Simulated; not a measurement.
**SrCaFeBiO6: densities and their changes**

Space group F-43m; not relaxed (largest force 0.8 eV/Å); the calculation finds a residual pressure of about −6 GPa at this fixed cell; spin-polarised. It comes out metallic at this level (no Hubbard term), which in such compounds can be an artefact. Net moment 4.4 μB in the 10-atom cell of the calculation; other magnetic orders weren't tried. The cell comes from a database of computed structures, not from a measurement.

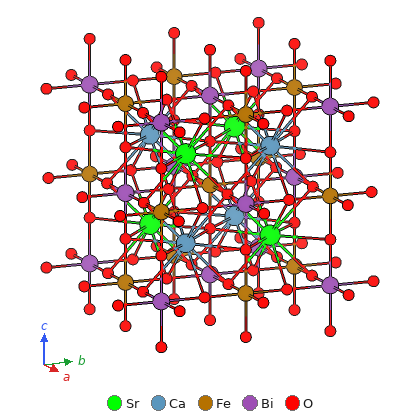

The conventional cell.

The calculation's input:

```
crystal:
  lattice:
    - [0.0, 4.08601692, 4.08601692]
    - [4.08601692, 0.0, 4.08601692]
    - [4.08601692, 4.08601692, 0.0]
  atoms:
    - { symbol: Sr, position: [0.75, 0.75, 0.75] }
    - { symbol: Ca, position: [0.25, 0.25, 0.25] }
    - { symbol: Fe, position: [0.5, 0.5, 0.5], spin: 4.0 }
    - { symbol: Bi, position: [0.0, 0.0, 0.0] }
    - { symbol: O, position: [0.74399674, 0.25600326, 0.25600326] }
    - { symbol: O, position: [0.25600326, 0.74399674, 0.74399674] }
    - { symbol: O, position: [0.74399674, 0.74399674, 0.25600326] }
    - { symbol: O, position: [0.25600326, 0.25600326, 0.74399674] }
    - { symbol: O, position: [0.25600326, 0.74399674, 0.25600326] }
    - { symbol: O, position: [0.74399674, 0.25600326, 0.74399674] }
magnetization:
  spin_polarized: true
basis:
  ecutwfc: 420
  fft_grid_basis: typed
kpoints:
  mp_grid: { grid: [6, 6, 6] }
hamiltonian:
  xc: pbesol
  pseudopotentials: { kind: paw }
scf:
  occupations: { method: gaussian, width: 0.05 }
output:
  forces: true
  stress: true
  eigenvalues: true
  bader: true
  write_density: true
  volumetric_format: npy
  populations: true
  elf: true
```

Launched as:

```sh
dft run input.yaml --threads 2 --pin off --max-ram 4096MiB --backend cpu --events-out ev --progress --plain --runs-dir out
```

The picture shows the conventional cell (a = 8.17 Å, b = 8.17 Å, c = 8.17 Å, α = 90.00°, β = 90.00°, γ = 90.00°).

Computed with DFT PBEsol, scalar-relativistic, plane waves, PAW.

Core electrons are frozen (PAW), so the maps are meaningful between the atoms, not at the nuclei.

## 1. Bonding charge

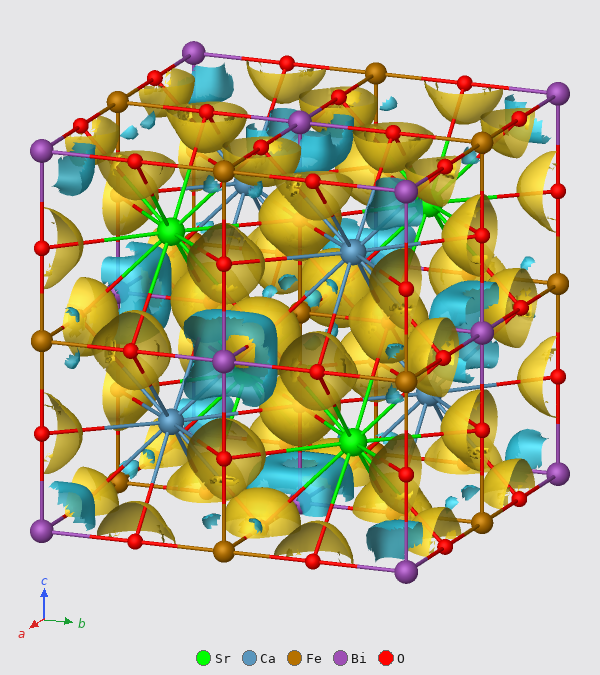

Density of the crystal less the sum of free-atom densities: yellow surfaces at +0.08 and cyan ones at −0.08 e/Å³, in the conventional cell seen slightly off an axis (the regions close to the nuclei are left out). Cores are masked to 1.0 Å (Sr), 1.0 Å (Ca), 0.9 Å (Fe), 0.9 Å (Bi) and 0.6 Å (O).

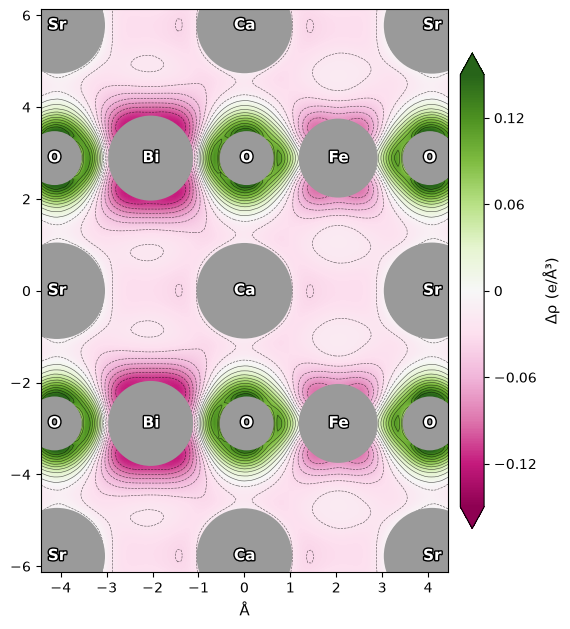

The same field as a map on the (011) plane of the conventional cell, with grey discs over the atomic cores.

> Read the map: where is density gained and where lost?

Fe–O (1.99 Å): Δρ is +0.05 e/Å³ at the midpoint (close to a masked core, so read it with care).
Bi–O (2.09 Å): Δρ is about zero at the midpoint (close to a masked core, so read it with care).
O–Sr (2.89 Å): Δρ is −0.007 e/Å³ at the midpoint, so little or no bond charge builds up halfway.
Ca–O (2.89 Å): Δρ is −0.013 e/Å³ at the midpoint, so little or no bond charge builds up halfway.
Over the whole cell, outside the masked cores, the largest gain lies at the edge of the masked core of O, and the largest loss lies at the edge of the masked core of Bi.
The rearranged charge, half the integral of |Δρ|, is about 0.25 e an atom.
Bader charges: Sr +1.61, Ca +1.63, Fe +1.74, Bi +2.34 and O −1.22 e.

## 2. States by energy

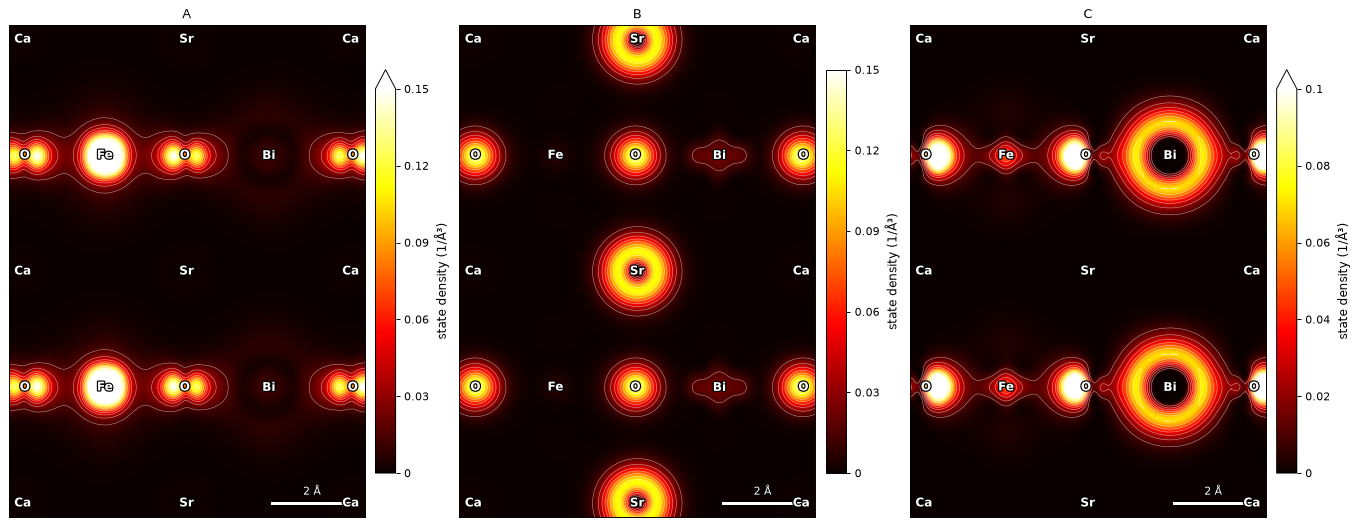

SrCaFeBiO6: densities of the states in three energy windows, on the (011) plane of the conventional cell.

> Match the panels to the energy ranges (zero at the Fermi level): −18.4 to −15.9 eV, −10.9 to −9.9 eV and −7.0 to −4.6 eV.

Panel A: −7.0 to −4.6 eV, the lower third of the occupied valence band, mainly O 2p (60 %), Fe 3d (30 %) and Bi 6p (10 %).
Panel B: −18.4 to −15.9 eV, a separate group of bands (semicore or deep states), mainly O 2s (55 %) and Sr 4p (35 %).
Panel C: −10.9 to −9.9 eV, a separate group of bands, mainly Bi 6s (40 %), O 2p (35 %) and O 2s (15 %).
The characters are Löwdin shares on a minimal set of atomic orbitals.

## 3. Taking out a sublattice

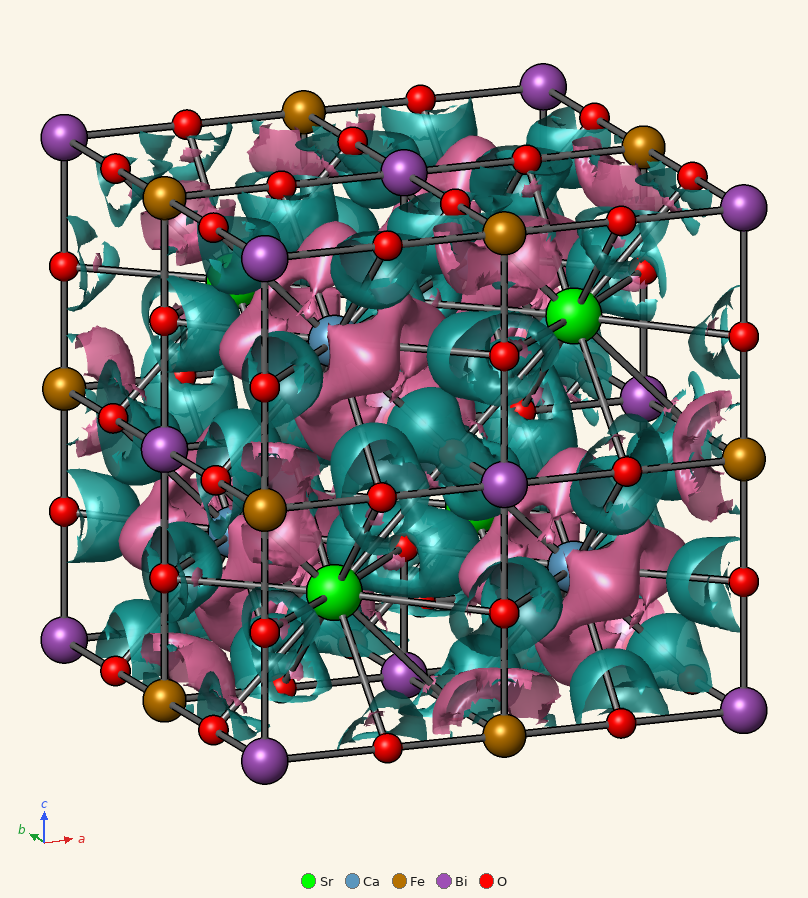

Density of the crystal less the densities of its Ca sublattice and of the rest (Sr, Fe, Bi and O), each computed alone with the atoms in place (the rest with spin, the Ca sublattice without): teal surfaces at +0.01 and pink ones at −0.01 e/Å³, in the conventional cell seen slightly off an axis (the regions close to the nuclei are left out). Cores are masked to 1.0 Å (Sr), 1.0 Å (Ca), 0.9 Å (Fe), 0.9 Å (Bi) and 0.6 Å (O).

> Which way does charge flow, and where does it go?

Over the whole cell, outside the masked cores, the largest gain, 0.04 e/Å³, lies 0.7 Å from an oxygen nucleus, and the largest loss lies at the edge of the masked core of Fe.
About 0.6 e is rearranged for each Ca atom.
By Bader's partition Ca carries +1.63 e, so it gives electrons to the rest.

> How much energy binds the Ca sublattice to the rest, with both frozen?

E(crystal) − E(Ca sublattice) − E(rest) is −9.4 eV for each Ca atom (negative: bound). The references are the frozen sublattices, not the elements, so this isn't a formation energy. A moment in a sublattice run without spin would make it less negative.

## 4. Change of volume

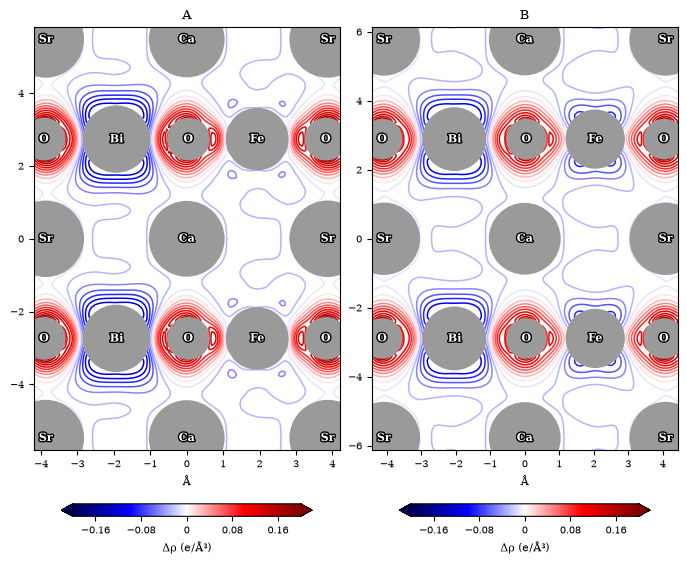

SrCaFeBiO6: deformation density on the (110) plane of the conventional cell at two volumes, with the same fractional coordinates and one colour scale. Grey discs cover the cores.

> Which panel is the larger cell, by how much, and what changes?

B is the larger cell: A has 85 % of the volume of B. From B to A, O–Sr goes from 2.89 to 2.74 Å, and Δρ at its midpoint from −0.007 to about zero e/Å³. The pressure is −6 GPa in B and 17 GPa in A. Bader charges in B: Sr +1.61, Ca +1.63, Fe +1.74, Bi +2.34 and O −1.22 e; in A: Sr +1.57, Ca +1.58, Fe +1.60, Bi +2.55 and O −1.22 e. The rearranged charge is 0.25 e an atom in B and 0.24 e in A. The net moment is 4.42 μB a cell in B and 2.45 μB in A. The scaled cell isn't relaxed: forces reach 2.2 eV/Å.

## 5. Putting it together

The two pressures give a mean stiffness −ΔP/Δln V of about 138 GPa over this range, with the atoms held at their fractional positions.

Run times: 97 s (base cell), 25 s (state densities), 91 s (the rest), 2.8 s (sublattice Ca) and 95 s (scaled cell), on 2 threads of Arm Neoverse N1, with other jobs on the host.
